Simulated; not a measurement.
# Atoms in Cd₂Os₂O₇

Cd₂Os₂O₇, cubic, space group Fd3̄m (No. 227); a = 10.059 Å. This is the relaxed structure, by LDA.

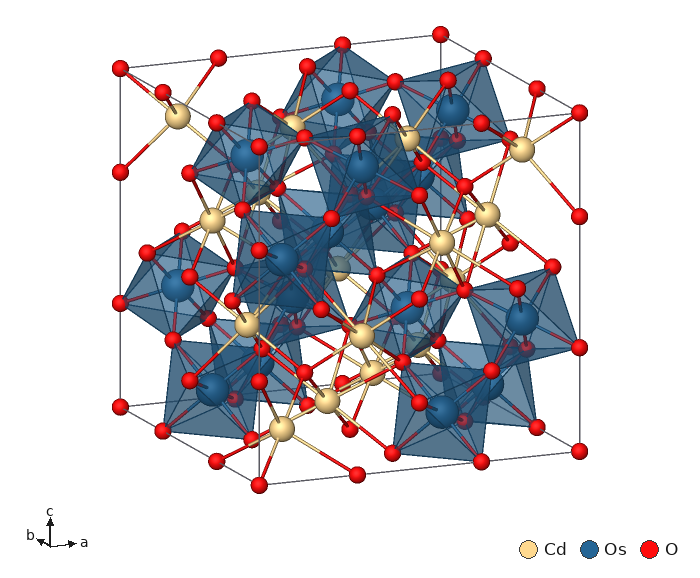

The Os atoms sit inside the shaded polyhedra. The frame is the conventional cell.

Around each Cd lie eight O, two at 2.18 Å and six at 2.55 Å. Around each Os lie six O, at the corners of an octahedron, 1.91 Å away. The OsO₆ octahedra share corners with one another. The bonds link all atoms into one three-dimensional net.

The conventional cell holds 8 formula units in 1017.8 Å³, which makes a density of 9.36 g/cm³.

Run time: 3.5 s on 1 × NVIDIA GB200 (shared by up to 2 runs) with 16 threads of Arm Neoverse V2, shared host (cell relaxation, LDA, Cd2Os2O7, 22 atoms, k-mesh 8×8×8, cutoff 420 eV).
